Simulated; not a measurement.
# How the atoms of HfO₂ vibrate

HfO₂ in the cubic space group Fm3̄m; a = 5.002 Å. The arrows show how the atoms move in one of the vibrations at the zone centre; half a period later all arrows turn round. Modes computed with LDA by linear response (a plane-wave cutoff of 420 eV and 8 × 8 × 8 k-points), at the computed lattice constants.

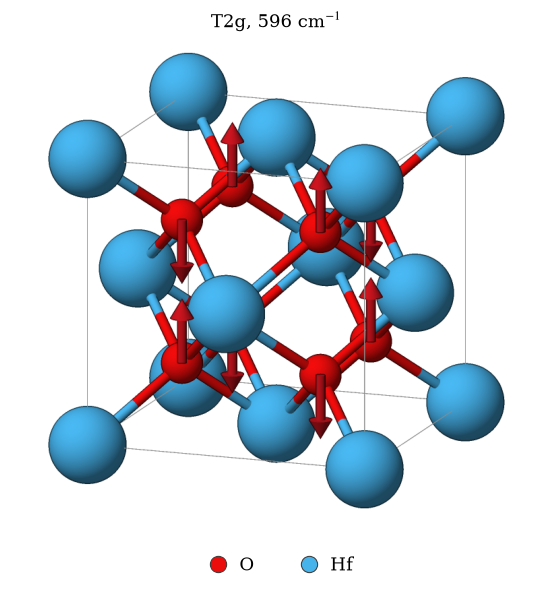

The T2g mode at 596 cm⁻¹ is threefold, so the motion can also point elsewhere; in it only O atoms move. It absorbs no infrared light.

Pure HfO₂ takes this form only at high temperature.

Run time: 11 s on 8 threads of Arm Neoverse N1, shared host (DFPT phonons, LDA, HfO2, 3 atoms, k-mesh 8×8×8, cutoff 420 eV).
